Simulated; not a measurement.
Al2N2H6F2: molecular dynamics (part 1 of 2)

System: Al2N2H6F2.
Method: RKS PBE/def2-SVP.

The geometry comes from this level: PBE0-D4/def2-TZVP. Figures and captions count atoms from 1; the log counts them from 0 in places.

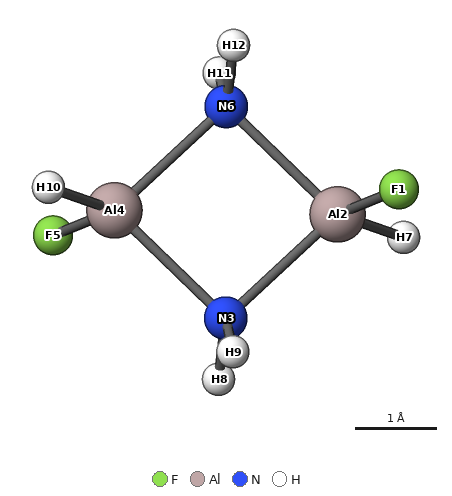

*The input geometry (ball-and-stick view, seen at a tilt; atoms are numbered from 1 in the order of the input). Sticks mark near contacts.*

Key numbers

- outcome: finished
- mean temperature over the second half: 975 K
- trajectory: 20 steps, 20 fs
- ensemble: nvt_langevin
- temperature in the input: 1500 K
- time step: 1 fs
- potential energy (last step): −21685.4568 eV
- SCF solution under orbital rotations (last step): stable
- largest force (length of the vector) (last step): 4.101 eV/Å
- dipole moment (last step): 1.06 D
- hardware: 4 threads of Intel Xeon @ 2.50GHz, 180 GiB of memory available, shared host
- wall time: 59 s (CPU time 3.5 min)
- peak memory: 0.51 GiB

Notes

So short a trajectory is not equilibrated. The logged temperature at the start can lie below the typed one, since it is counted over all degrees of freedom. The temperature stays far from the 1500 K of the thermostat over the second half: the run isn't equilibrated.

The input
```yaml
crystal:
  periodic: [false, false, false]
  atoms:
    - {symbol: F, position_ang: [1.622444, -1.959195, 0.272464]}
    - {symbol: Al, position_ang: [0.130991, -1.273601, 0.555664]}
    - {symbol: N, position_ang: [0.468442, 0.546940, 1.143225]}
    - {symbol: Al, position_ang: [-0.130700, 1.273614, -0.555716]}
    - {symbol: F, position_ang: [-1.622277, 1.958981, -0.272465]}
    - {symbol: N, position_ang: [-0.468480, -0.546897, -1.143159]}
    - {symbol: H, position_ang: [-0.979172, -2.039462, 1.376450]}
    - {symbol: H, position_ang: [-0.085322, 0.865001, 1.931647]}
    - {symbol: H, position_ang: [1.440827, 0.717888, 1.376988]}
    - {symbol: H, position_ang: [0.979295, 2.039468, -1.376727]}
    - {symbol: H, position_ang: [-1.440988, -0.717689, -1.376588]}
    - {symbol: H, position_ang: [0.084950, -0.865047, -1.931762]}
basis:
  gaussian: {orbitals: def2-SVP}
hamiltonian: {xc: {name: PBE}}
md: {timestep: 1 fs, n_steps: 20, ensemble: nvt_langevin, temperature: 1500, initial_velocities: maxwell_boltzmann, friction: 0.01, seed: 914}
```

Command:
```bash
dft run in.yaml --threads 4 --pin off --events-out ev --progress --plain --max-ram 11315MiB
```

The program's output
```
Functional definition: PBE
  name "PBE"
  cite "Perdew, Burke & Ernzerhof, Phys. Rev. Lett. 77, 3865 (1996) doi:10.1103/PhysRevLett.77.3865"
  parent pbe
  parameter kappa = 0.804
  parameter beta = 0.06672455060314922
  exchange = pbe_x(kappa = kappa, mu = beta*pi^2/3)
  correlation = pbe_c(beta = beta)
1374 factors; their error is unknown
mean field evaluation 1: about -21670.1732 eV, gradient 9.4e1 eV
mean field evaluation 2: about -21632.0680 eV, gradient 1.6e2 eV
mean field evaluation 4: about -21686.3113 eV, gradient 9.6e0 eV
mean field evaluation 8: about -21686.4794 eV, gradient 2.3e-1 eV
mean field evaluation 16: about -21686.4030 eV, gradient 2.2e-4 eV
mean field -21686.40304800 eV, -796.9606124421 hartree, gradient 8.2e-6 eV, S^2 0.000000; 0 other end points of the search recorded, 0 dependent functions left out
the calculation of the forces begins
reference -21686.40310004 eV, -796.9606143544 hartree; 32, 32 occupied and 90, 90 virtual orbitals, 1374 factors
md step     0: t =     0.00 fs  T =  1375.0 K  F+E_penalty+E_count = -21686.40304800 eV  E_kin = 2.132790 eV  (26 SCF iters)
these checks for a lower state are left out or cut short: starts, cluster_reference, orbital_swaps, neighbouring_geometries, increment
1374 factors; their error is unknown
mean field -21686.33784018 eV, -796.9582160989 hartree, gradient 1.9e-5 eV, S^2 0.000000; 0 other end points of the search recorded, 0 dependent functions left out
[... from here on the field's lines of each further geometry are left out, up to the last ...]
md step     1: t =     1.00 fs  T =  1359.9 K  F+E_penalty+E_count = -21686.33784018 eV  E_kin = 2.109436 eV  (29 SCF iters)
md step     2: t =     2.00 fs  T =  1338.4 K  F+E_penalty+E_count = -21686.13076767 eV  E_kin = 2.075963 eV  (27 SCF iters)
md step     3: t =     3.00 fs  T =  1257.2 K  F+E_penalty+E_count = -21685.94118878 eV  E_kin = 1.950097 eV  (28 SCF iters)
md step     4: t =     4.00 fs  T =  1255.8 K  F+E_penalty+E_count = -21685.82438633 eV  E_kin = 1.947935 eV  (27 SCF iters)
md step     5: t =     5.00 fs  T =  1216.6 K  F+E_penalty+E_count = -21685.75928812 eV  E_kin = 1.887137 eV  (28 SCF iters)
md step     6: t =     6.00 fs  T =  1171.3 K  F+E_penalty+E_count = -21685.69379507 eV  E_kin = 1.816847 eV  (27 SCF iters)
md step     7: t =     7.00 fs  T =  1015.9 K  F+E_penalty+E_count = -21685.55564122 eV  E_kin = 1.575789 eV  (28 SCF iters)
md step     8: t =     8.00 fs  T =   905.2 K  F+E_penalty+E_count = -21685.40359798 eV  E_kin = 1.404051 eV  (29 SCF iters)
md step     9: t =     9.00 fs  T =   930.1 K  F+E_penalty+E_count = -21685.40651903 eV  E_kin = 1.442688 eV  (28 SCF iters)
md step    10: t =    10.00 fs  T =   930.9 K  F+E_penalty+E_count = -21685.41014277 eV  E_kin = 1.443935 eV  (29 SCF iters)
md step    11: t =    11.00 fs  T =   937.7 K  F+E_penalty+E_count = -21685.29356748 eV  E_kin = 1.454494 eV  (29 SCF iters)
md step    12: t =    12.00 fs  T =   939.4 K  F+E_penalty+E_count = -21685.22614777 eV  E_kin = 1.457153 eV  (30 SCF iters)
md step    13: t =    13.00 fs  T =   948.7 K  F+E_penalty+E_count = -21685.24915793 eV  E_kin = 1.471537 eV  (30 SCF iters)
md step    14: t =    14.00 fs  T =   985.1 K  F+E_penalty+E_count = -21685.30503935 eV  E_kin = 1.527991 eV  (31 SCF iters)
md step    15: t =    15.00 fs  T =  1046.6 K  F+E_penalty+E_count = -21685.36288940 eV  E_kin = 1.623382 eV  (31 SCF iters)
md step    16: t =    16.00 fs  T =  1006.0 K  F+E_penalty+E_count = -21685.38934459 eV  E_kin = 1.560399 eV  (30 SCF iters)
md step    17: t =    17.00 fs  T =   984.3 K  F+E_penalty+E_count = -21685.39925556 eV  E_kin = 1.526743 eV  (29 SCF iters)
md step    18: t =    18.00 fs  T =   936.3 K  F+E_penalty+E_count = -21685.47323832 eV  E_kin = 1.452316 eV  (28 SCF iters)
md step    19: t =    19.00 fs  T =  1055.1 K  F+E_penalty+E_count = -21685.56390525 eV  E_kin = 1.636608 eV  (28 SCF iters)
the calculation of the forces begins
reference -21685.45684193 eV, -796.9258400104 hartree; 32, 32 occupied and 90, 90 virtual orbitals, 1374 factors
1374 factors; their error is unknown
mean field evaluation 192: about -21685.4568 eV, gradient 1.9e-2 eV
mean field -21685.45679006 eV, -796.9258381040 hartree, gradient 2.3e-5 eV, S^2 0.000000; 1 other end points of the search recorded, 0 dependent functions left out
the calculation of the forces begins
reference -21685.45684193 eV, -796.9258400104 hartree; 32, 32 occupied and 90, 90 virtual orbitals, 1374 factors
md step    20: t =    20.00 fs  T =   955.1 K  F+E_penalty+E_count = -21685.45679006 eV  E_kin = 1.481520 eV  (29 SCF iters)
```

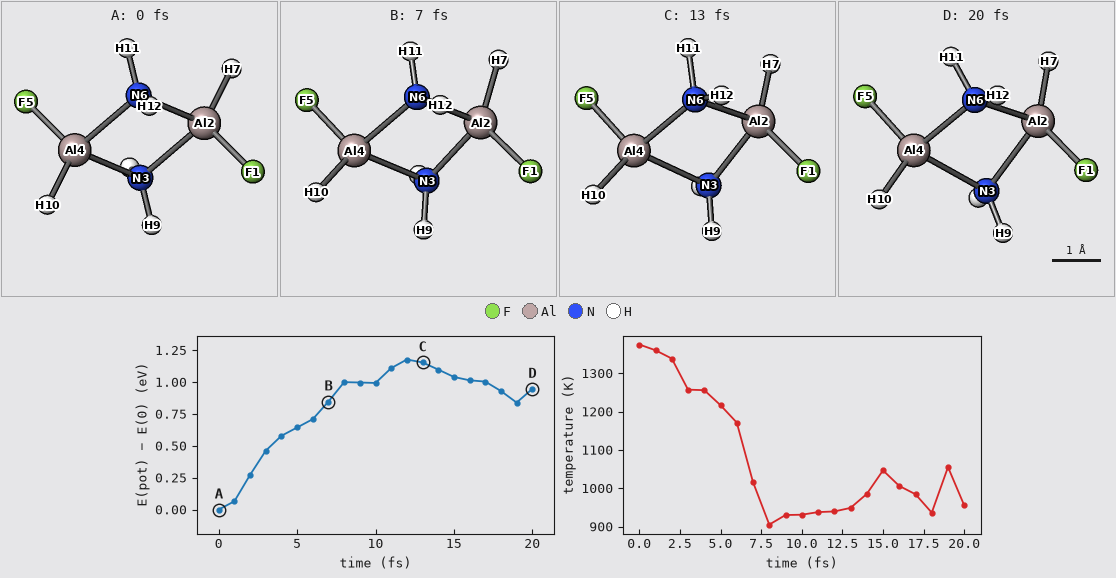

*Frames of the molecular dynamics (ball-and-stick, seen at a tilt) above the curves, on which the letters mark them.*

The trajectory kept here has 21 frames over 20 fs. The temperature starts at 1375 K, ranges from 905 to 1375 K and averages 975 K over the second half. The potential energy ends 0.946 eV above its first value. After an unweighted best fit of the last frame on the first, the root-mean-square displacement is 0.29 Å, and H8 has moved furthest (0.48 Å).

```
Total energy: -21685.45684193 eV, -796.9258400104 hartree
Atom 0 at     1.652449    -1.837910     0.041049 Å, force    -0.384561    -0.523733     0.109202 eV/Å
Atom 1 at     0.115073    -1.252899     0.500588 Å, force     0.302705    -0.176408     0.320964 eV/Å
Atom 2 at     0.789074     0.425810     1.269588 Å, force    -4.058912     0.427368    -0.398099 eV/Å
Atom 3 at    -0.191902     1.269003    -0.443870 Å, force    -0.041402     0.782070     0.895374 eV/Å
Atom 4 at    -1.807441     1.810807    -0.074832 Å, force     1.120442    -0.728499    -0.079029 eV/Å
Atom 5 at    -0.378563    -0.439658    -1.275398 Å, force    -1.830900     0.288065     1.964466 eV/Å
Atom 6 at    -1.192891    -1.839553     1.316699 Å, force     0.674141    -0.017810    -0.366619 eV/Å
Atom 7 at     0.575635     0.765267     2.225367 Å, force    -0.757103    -0.105505    -0.373363 eV/Å
Atom 8 at     1.755107     0.460515     1.308532 Å, force     3.307674    -0.042006    -0.692340 eV/Å
Atom 9 at     0.675227     2.237416    -1.236004 Å, force     0.621761     0.762983    -0.366998 eV/Å
Atom 10 at    -1.408649    -0.356091    -1.415303 Å, force     0.181346    -0.432589    -0.052399 eV/Å
Atom 11 at    -0.047239    -1.016834    -2.022191 Å, force     0.864811    -0.233937    -0.961159 eV/Å
Dipole moment:     0.094199    -0.196648     0.032342 e Å
```

Trajectory as extended XYZ (Å, eV, eV/Å), 21 frames, from step=0 to step=20
```
12
Properties=species:S:1:pos:R:3:forces:R:3 step=0 time_fs=0.0 energy=-21686.40305 temperature=1375.0
F     1.6224   -1.9592    0.2725    0.7459  -0.3769  -0.1251
Al    0.1310   -1.2736    0.5557   -0.5510  -0.0269   0.2378
N     0.4684    0.5469    1.1432   -0.1190  -0.1397  -0.2909
Al   -0.1307    1.2736   -0.5557    0.5487   0.0267  -0.2377
F    -1.6223    1.9590   -0.2725   -0.7453   0.3773   0.1250
N    -0.4685   -0.5469   -1.1432    0.1199   0.1396   0.2907
H    -0.9792   -2.0395    1.3764   -0.1290  -0.1171   0.1095
H    -0.0853    0.8650    1.9316   -0.3442   0.2199   0.5456
H     1.4408    0.7179    1.3770    0.6437   0.1296   0.1847
H     0.9793    2.0395   -1.3767    0.1292   0.1170  -0.1091
H    -1.4410   -0.7177   -1.3766   -0.6431  -0.1294  -0.1842
H     0.0849   -0.8650   -1.9318    0.3442  -0.2202  -0.5463
12
Properties=species:S:1:pos:R:3:forces:R:3 step=1 time_fs=1.0 energy=-21686.33784 temperature=1359.9
F     1.6225   -1.9532    0.2601    0.6524  -0.3883  -0.0978
Al    0.1301   -1.2666    0.5548   -0.7548  -0.3329   0.2581
N     0.4831    0.5284    1.1502   -1.7237   0.3693   0.4503
Al   -0.1343    1.2775   -0.5484    0.2386  -0.3635  -0.0984
F    -1.6267    1.9499   -0.2652   -0.8888   0.4166   0.2028
N    -0.4625   -0.5421   -1.1541   -0.6651  -0.3788  -0.2818
H    -1.0301   -2.0249    1.3654    0.1500   0.0237  -0.0370
H    -0.0806    0.8472    1.9767    0.5850  -0.1651  -0.5734
H     1.4478    0.7266    1.3123    1.3777   0.2788   0.5122
H     0.9045    2.0454   -1.3969    0.5290   0.3602  -0.2873
H    -1.4777   -0.7239   -1.3569    0.8814   0.0666  -0.0903
H     0.1234   -0.9046   -1.9279   -0.3817   0.1133   0.0426
12
Properties=species:S:1:pos:R:3:forces:R:3 step=2 time_fs=2.0 energy=-21686.13077 temperature=1338.4
F     1.6222   -1.9465    0.2475    0.5473  -0.3984  -0.0669
Al    0.1280   -1.2598    0.5554   -0.8648  -0.6162   0.1762
N     0.4972    0.5095    1.1556   -2.2877   0.8934   1.1528
Al   -0.1379    1.2808   -0.5407    0.0341  -0.6537  -0.0612
F    -1.6318    1.9408   -0.2574   -1.0046   0.4460   0.2767
N    -0.4568   -0.5363   -1.1655   -1.0322  -0.9194  -0.6979
H    -1.0770   -2.0117    1.3490    0.3659   0.1220  -0.1219
H    -0.0713    0.8294    2.0189    1.2579  -0.3979  -1.4125
H     1.4647    0.7425    1.2471    1.3253   0.2743   0.6451
H     0.8403    2.0547   -1.4219    0.7839   0.5245  -0.3876
H    -1.5088   -0.7328   -1.3344    1.9506   0.2162  -0.1228
H     0.1581   -0.9453   -1.9287   -1.0757   0.5092   0.6201
12
Properties=species:S:1:pos:R:3:forces:R:3 step=3 time_fs=3.0 energy=-21685.94119 temperature=1257.2
F     1.6218   -1.9394    0.2358    0.4338  -0.4091  -0.0395
Al    0.1251   -1.2526    0.5560   -0.8856  -0.9187   0.0492
N     0.5105    0.4894    1.1604   -1.4001   1.5925   1.5217
Al   -0.1408    1.2829   -0.5325   -0.0570  -0.7645  -0.1527
F    -1.6381    1.9319   -0.2495   -1.0520   0.4502   0.3359
N    -0.4510   -0.5298   -1.1761   -1.0896  -1.2467  -0.6892
H    -1.1176   -1.9994    1.3293    0.5256   0.1909  -0.1655
H    -0.0459    0.8076    2.0521    1.5399  -0.4406  -1.8008
H     1.4977    0.7666    1.1820    0.2052  -0.0587   0.7021
H     0.7887    2.0674   -1.4535    0.8543   0.5575  -0.3487
H    -1.5203   -0.7425   -1.3082    2.3631   0.2896  -0.2591
H     0.1809   -0.9783   -1.9228   -1.4376   0.7577   0.8467
12
Properties=species:S:1:pos:R:3:forces:R:3 step=4 time_fs=4.0 energy=-21685.82439 temperature=1255.8
F     1.6237   -1.9322    0.2247    0.2535  -0.3889  -0.0076
Al    0.1213   -1.2450    0.5552   -0.7452  -1.2394  -0.1147
N     0.5245    0.4695    1.1661   -0.0179   2.2609   1.2617
Al   -0.1433    1.2844   -0.5244   -0.0636  -0.7320  -0.3339
F    -1.6457    1.9227   -0.2417   -1.0366   0.4253   0.3840
N    -0.4463   -0.5235   -1.1860   -1.0017  -1.2814  -0.3364
H    -1.1467   -1.9865    1.3087    0.6067   0.2211  -0.1681
H    -0.0055    0.7806    2.0668    1.4615  -0.2917  -1.6571
H     1.5369    0.7920    1.1201   -1.0773  -0.5388   0.8631
H     0.7442    2.0869   -1.4888    0.7980   0.4812  -0.1956
H    -1.5130   -0.7492   -1.2827    2.2671   0.2876  -0.4249
H     0.1880   -1.0005   -1.9093   -1.4447   0.7960   0.7295
12
Properties=species:S:1:pos:R:3:forces:R:3 step=5 time_fs=5.0 energy=-21685.75929 temperature=1216.6
F     1.6281   -1.9243    0.2140    0.0274  -0.3490   0.0296
Al    0.1168   -1.2380    0.5534   -0.5009  -1.5367  -0.3060
N     0.5398    0.4501    1.1736    1.1013   2.6420   0.3780
Al   -0.1465    1.2853   -0.5170    0.0392  -0.6302  -0.5843
F    -1.6540    1.9129   -0.2335   -1.0100   0.3906   0.4271
N    -0.4418   -0.5182   -1.1975   -0.7301  -1.0626   0.1913
H    -1.1676   -1.9708    1.2889    0.6302   0.2185  -0.1481
H     0.0430    0.7521    2.0631    1.0860   0.0220  -0.9671
H     1.5664    0.8109    1.0661   -1.8328  -0.9134   1.0814
H     0.7074    2.1102   -1.5245    0.6672   0.3336   0.0376
H    -1.4901   -0.7486   -1.2636    1.7109   0.1896  -0.5676
H     0.1789   -1.0194   -1.8969   -1.1885   0.6957   0.4280
```
